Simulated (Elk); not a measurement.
# Magnetic state of MnPt from several starts

Aim: find out whether MnPt carries moments, and which collinear order costs least.

Main program and level: Elk 11.2.3 (patched build); PBE; all-electron APW+lo, Dirac cores, scalar-relativistic bands.

## 1. Set-up

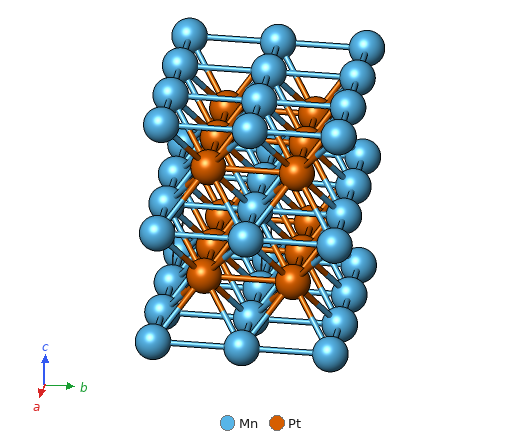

The cell as given, slightly off an axis (manganese blue, platinum orange). 3×2×2 cells are drawn. Some periodic images of atoms are drawn too.

## 2. Order 1, typed as ferro +

Parallel moments need no larger cell; this start tests for a ferromagnetic state only.

The last three numbers of an atom's line are a seed field in its sphere. It points against the wanted moment and shrinks by the factor reducebf each loop.

Input file elk.in:

```
tasks
  0
  33
  73

xctype
  20

rgkmax
  7.0

nempty
  8

swidth
  0.005512

reducebf
  0.5

epsengy
  1e-05

maxscl
  100

lmaxi
  3

spinpol
  .true.

sppath
  './'

avec
  5.34792493269 0.00000000000 0.00000000000
  0.00000000000 5.34792493269 0.00000000000
  0.00000000000 0.00000000000 6.91639761613

atoms
  2
  'Mn.in'
  1
  0.0000000000 0.0000000000 0.0000000000   0.000000 0.000000 -0.175000
  'Pt.in'
  1
  0.5000000000 0.5000000000 0.5000000000   0.000000 0.000000 0.000000

ngridk
  14 14 10

plot3d
  0 0 0
  1 0 0
  0 1 0
  0 0 1
  15 15 19
```

Run with:

```sh
$ OMP_NUM_THREADS=4 elk
```

Numbers of over 12 decimals in the logs are rounded to 6 here.

Log:

```text
Warning(init1): few empty states an atom for a second variation :    8.000000000
 they are its basis, with spin, DFT+U, afieldc (12 by default), in Hartree-Fock and RDMFT; 30 and more for pressures
Warning(gndstate): core states of species 2 leak from the muffin-tin :   0.3506700487E-03

--- INFO.OUT ---
┌─────────────────────────┐
│ Elk code version 11.2.3 │
└─────────────────────────┘

All units are atomic (Hartree, Bohr, etc.)

┌─────────────────────────────────────────────────┐
│ Ground-state run starting from atomic densities │
└─────────────────────────────────────────────────┘

Lattice vectors :
   5.347924933       0.000000000       0.000000000
   0.000000000       5.347924933       0.000000000
   0.000000000       0.000000000       6.916397616

Reciprocal lattice vectors :
   1.174882854       0.000000000       0.000000000
   0.000000000       1.174882854       0.000000000
   0.000000000       0.000000000      0.9084476712

Unit cell volume      :    197.8110542
Brillouin zone volume :    1.253975489

Muffin-tin inner radius fraction :   0.1000000000E-01

Nuclei treated as point charges

Species : 1 (Mn)
 parameters loaded from : Mn.in
 name : manganese
 nuclear charge    :   -25.00000000
 electronic charge :    25.00000000
 atomic mass :    100145.9370
 muffin-tin radius :    2.400000000
 number of radial points in muffin-tin :    993
 inner part over the whole radius :   0.9953723401E-02
 number on inner part of muffin-tin    :    700
 approximate nuclear radius :   0.7074591925E-04
 number of mesh points to nuclear radius :    330
 atomic positions (lattice), magnetic fields (Cartesian) :
  1 :   0.00000000  0.00000000  0.00000000    0.00000000  0.00000000 -0.17500000

Species : 2 (Pt)
 parameters loaded from : Pt.in
 name : platinum
 nuclear charge    :   -78.00000000
 electronic charge :    78.00000000
 atomic mass :    355605.4401
 muffin-tin radius :    2.648962466
 number of radial points in muffin-tin :   1393
 inner part over the whole radius :   0.9986296562E-02
 number on inner part of muffin-tin    :    999
 approximate nuclear radius :   0.1029052813E-03
 number of mesh points to nuclear radius :    524
 atomic positions (lattice), magnetic fields (Cartesian) :
  1 :   0.50000000  0.50000000  0.50000000    0.00000000  0.00000000  0.00000000

Total number of atoms per unit cell :    2
Total muffin-tin volume :    135.7661270
 ratio of muffin-tin to unit cell volume :   0.6863424670

Spin treatment :
 spin-polarised
 global magnetic field (Cartesian) :    0.000000000       0.000000000       0.000000000
 collinear magnetisation in z-direction

Number of Bravais lattice symmetries :   16
Number of crystal symmetries         :   16
Crystal has inversion symmetry
Real symmetric eigensolver will be used

k-point grid :     14    14    10
k-point offset :    0.000000000       0.000000000       0.000000000
k-point set is reduced with full crystal symmetry group
Total number of k-points :      216

Muffin-tin radius times maximum |G+k| :    7.000000000
 using average radius
Maximum |G+k| for APW functions       :    2.772846915
Maximum (1/2)|G+k|²                   :    3.844340008
Maximum |G| for potential and density :    12.00000000
Constant for pseudocharge density :    8
 order of it for each species :   15  15
 order of it for pair densities of each species (exact exchange by exxq0 0: 15) :    8  11
Radial integration step length :    1

G-vector grid sizes :     21    21    27
Number of G-vectors :     5791

Maximum angular momentum used for
 APW functions            :    8
 outer part of muffin-tin :    6
 inner part of muffin-tin :    3

Total nuclear charge    :   -103.0000000
Total core charge       :    58.00000000
Total valence charge    :    45.00000000
Total excess charge     :    0.000000000
Total electronic charge :    103.0000000

Effective Wigner radius, rₛ :   0.7710956288

Number of empty states         :     16
Total number of valence states :     78
Total number of core states    :     58

Third-order local-orbitals added for an l without core states : T
Total number of local-orbitals :     61

Exchange-correlation functional :     20     0     0
 Perdew-Burke-Ernzerhof, Phys. Rev. Lett. 77, 3865 (1996)
 gradient requirement :    1
 generalised gradient approximation (GGA)

Smearing type :    3
 Fermi-Dirac
Smearing width :   0.5512000000E-02
Effective electronic temperature (K) :    1740.551937

Mixing type :    3
 Broyden mixing, J. Phys. A: Math. Gen. 17, L317 (1984)

Kohn-Sham potential initialised from atomic data

┌──────────────────────────────┐
│ Self-consistent loop started │
└──────────────────────────────┘

┌─────────────────┐
│ Loop number : 1 │
└─────────────────┘

Energies :
 Fermi                       :     0.190430
 sum of occupied eigenvalues :     -12014.737990367
 electron kinetic            :      22270.705967248
 core electron kinetic       :      21340.082371105
 Coulomb                     :     -41466.308788208
 Coulomb potential           :     -33787.641254048
 nuclear-nuclear             :     -1885.7815636814
 electron-nuclear            :     -45422.392943248
 Hartree                     :      5841.8657187223
 Madelung                    :     -24572.488161183
 xc potential                :     -497.69913523585
 xc effective B-field        :    -0.89579352010007E-01
 external B-field            :      0.000000
 exchange                    :     -403.16195935580
 correlation                 :     -5.941907
 electron entropic           :    -0.77580891503669E-02
 total energy                :     -19604.714444927
 (external B-field energy excluded from total)

Density of states at Fermi energy :    76.90502198
 (states/Hartree/unit cell)

Estimated indirect band gap :   0.1245335449E-03
 from k-point 74 to k-point 167
Estimated direct band gap   :   0.1675290265E-02
 at k-point 59

Charges :
 core                        :    58.00000000
 valence                     :    45.00000000
 interstitial                :    2.393068298
 muffin-tins (core leakage)
  species : 1 (Mn)
   atom 1                    :    25.07130714     ( -0.2246777218E-06)
  species : 2 (Pt)
   atom 1                    :    75.53562456     (  0.3964546794E-03)
 total in muffin-tins        :    100.6069317
 total calculated charge     :    103.0004432
 total charge                :    103.0000000
 error                       :   0.4431961051E-03

Moments :
 interstitial                :  -0.1382641125E-01
 muffin-tins
  species : 1 (Mn)
   atom 1                    :    2.176475466
  species : 2 (Pt)
   atom 1                    :   0.1686622086E-01
 total in muffin-tins        :    2.193341686
 total moment                :    2.179515275

┌─────────────────┐
│ Loop number : 2 │
└─────────────────┘

Energies :
 Fermi                       :     0.192519
 sum of occupied eigenvalues :     -12015.062994036
 electron kinetic            :      22269.611589403
 core electron kinetic       :      21338.717506246
 Coulomb                     :     -41467.152521369
 Coulomb potential           :     -33784.650411214
 nuclear-nuclear             :     -1885.7815636814
 electron-nuclear            :     -45427.169475430
 Hartree                     :      5845.7985177422
 Madelung                    :     -24574.827315762
 xc potential                :     -499.91475113267
 xc effective B-field        :    -0.97914190535355E-01
 external B-field            :      0.000000
 exchange                    :     -403.15381640661
 correlation                 :     -5.941685
 electron entropic           :    -0.75976296278882E-02
 total energy                :     -19606.644031414
 (external B-field energy excluded from total)

Density of states at Fermi energy :    74.89375691
 (states/Hartree/unit cell)

Estimated indirect band gap :   0.4781146722E-04
 from k-point 130 to k-point 150
Estimated direct band gap   :   0.1837306183E-02
 at k-point 46

Charges :
 core                        :    58.00000000
 valence                     :    45.00000000
 interstitial                :    2.388522153
 muffin-tins (core leakage)
  species : 1 (Mn)
   atom 1                    :    24.89064457     ( -0.2246775690E-06)
  species : 2 (Pt)
   atom 1                    :    75.72083328     (  0.3936685863E-03)
 total in muffin-tins        :    100.6114778
 total calculated charge     :    103.0004689
 total charge                :    103.0000000
 error                       :   0.4688785404E-03

Moments :
 interstitial                :  -0.6754382171E-02
 muffin-tins
  species : 1 (Mn)
   atom 1                    :    2.276158488
  species : 2 (Pt)
   atom 1                    :   0.2693473915E-01
 total in muffin-tins        :    2.303093227
 total moment                :    2.296338845

RMS change in Kohn-Sham potential (target) :    4.256680503     (  0.1000000000E-05)
Absolute change in total energy (target)   :    1.929586488     (  0.1000000000E-04)

[... loops 3 to 21 left out ...]

┌──────────────────┐
│ Loop number : 22 │
└──────────────────┘

Energies :
 Fermi                       :     0.336571
 sum of occupied eigenvalues :     -12006.595954416
 electron kinetic            :      22283.083533991
 core electron kinetic       :      21340.269151098
 Coulomb                     :     -41478.775463936
 Coulomb potential           :     -33754.104148737
 nuclear-nuclear             :     -1885.7815636814
 electron-nuclear            :     -45481.987077997
 Hartree                     :      5888.9931777418
 Madelung                    :     -24601.723389567
 xc potential                :     -535.31796521557
 xc effective B-field        :    -0.257375
 external B-field            :      0.000000
 exchange                    :     -403.75845844345
 correlation                 :     -5.933433
 electron entropic           :    -0.40944040754114E-02
 total energy                :     -19605.387915600
 (external B-field energy excluded from total)

Density of states at Fermi energy :    39.15052223
 (states/Hartree/unit cell)

Estimated indirect band gap :   0.4458444102E-03
 from k-point 86 to k-point 34
Estimated direct band gap   :   0.5605211161E-03
 at k-point 34

Charges :
 core                        :    58.00000000
 valence                     :    45.00000000
 interstitial                :    2.100945124
 muffin-tins (core leakage)
  species : 1 (Mn)
   atom 1                    :    23.78151577     ( -0.2246773079E-06)
  species : 2 (Pt)
   atom 1                    :    77.11753911     (  0.3506700483E-03)
 total in muffin-tins        :    100.8990549
 total calculated charge     :    103.0005093
 total charge                :    103.0000000
 error                       :   0.5093045614E-03

Moments :
 interstitial                :   0.9201760851E-01
 muffin-tins
  species : 1 (Mn)
   atom 1                    :    3.682941235
  species : 2 (Pt)
   atom 1                    :   0.3230211677
 total in muffin-tins        :    4.005962402
 total moment                :    4.097980011

RMS change in Kohn-Sham potential (target) :   0.3402158651E-07 (  0.1000000000E-05)
Absolute change in total energy (target)   :   0.1329906809E-05 (  0.1000000000E-04)

Convergence targets achieved

┌──────────────────┐
│ Loop number : 23 │
└──────────────────┘

Energies :
 Fermi                       :     0.336571
 sum of occupied eigenvalues :     -12006.595952974
 electron kinetic            :      22283.083534228
 core electron kinetic       :      21340.269150826
 Coulomb                     :     -41478.775464793
 Coulomb potential           :     -33754.104146702
 nuclear-nuclear             :     -1885.7815636814
 electron-nuclear            :     -45481.987081686
 Hartree                     :      5888.9931805744
 Madelung                    :     -24601.723391442
 xc potential                :     -535.31796576188
 xc effective B-field        :    -0.257375
 external B-field            :      0.000000
 exchange                    :     -403.75845853756
 correlation                 :     -5.933433
 electron entropic           :    -0.40943990951161E-02
 total energy                :     -19605.387916301
 (external B-field energy excluded from total)

Density of states at Fermi energy :    39.15046864
 (states/Hartree/unit cell)

Estimated indirect band gap :   0.4457885430E-03
 from k-point 86 to k-point 34
Estimated direct band gap   :   0.5605139865E-03
 at k-point 34

Charges :
 core                        :    58.00000000
 valence                     :    45.00000000
 interstitial                :    2.100945105
 muffin-tins (core leakage)
  species : 1 (Mn)
   atom 1                    :    23.78151565     ( -0.2246772812E-06)
  species : 2 (Pt)
   atom 1                    :    77.11753924     (  0.3506700487E-03)
 total in muffin-tins        :    100.8990549
 total calculated charge     :    103.0005093
 total charge                :    103.0000000
 error                       :   0.5093046347E-03

Moments :
 interstitial                :   0.9201768055E-01
 muffin-tins
  species : 1 (Mn)
   atom 1                    :    3.682942174
  species : 2 (Pt)
   atom 1                    :   0.3230211393
 total in muffin-tins        :    4.005963313
 total moment                :    4.097980994

┌──────────────────────────────┐
│ Self-consistent loop stopped │
└──────────────────────────────┘

Warning : core states of species 2 leak from the muffin-tin :   0.3506700487E-03

Wrote STATE.OUT
```

Wall time 6.3 min (4 threads of Arm Neoverse V2, shared host); peak memory 0.47 GiB.

Spin moment in the muffin-tin sphere by atom:

```tsv
atom	spin moment in the muffin-tin sphere (μB)
Mn1	3.68
Pt2	0.32
```

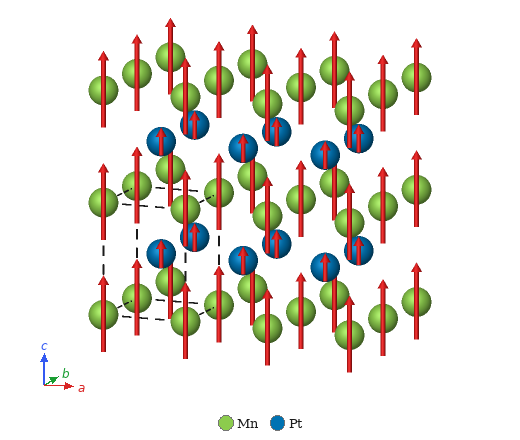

Spin moment in the muffin-tin sphere as arrows, the longest 3.68 μB. Up and down stand for the sign. Arrows give size and sign along the axis of quantisation, drawn up and down the page. Each arrow also spans its atom, so small moments look longer than they are. 3×2×2 cells are drawn. Some periodic images of atoms are drawn too.

Numbers from this step:

| Property | Result |
| --- | --- |
| density of states at the Fermi level | 1.439 states/eV/cell |
| moment between the spheres | 0.09202 μB |
| magnetization | 4.098 μB |
| final state | ferromagnetic |

After 23 cycles the largest moment stands at 3.68 μB.

(Part 1 of 2 ends here.)

[Logs and program files are shortened in this print: banners, set-up blocks, solver, clock and traceback lines can be left out without a mark of their own.]

[Logs are printed without paths, hosts, clocks, repeated set-up lines and the standing remarks that a program may print on its own settings, such as how far it seeks lower states.]

[Hosts, paths, dates, database ids (printed as entryN), source tags and the programs' standing remarks are cut or masked in the printed files.]

[Where a cell is said to come from a database of computed structures, the database is the Materials Project.]
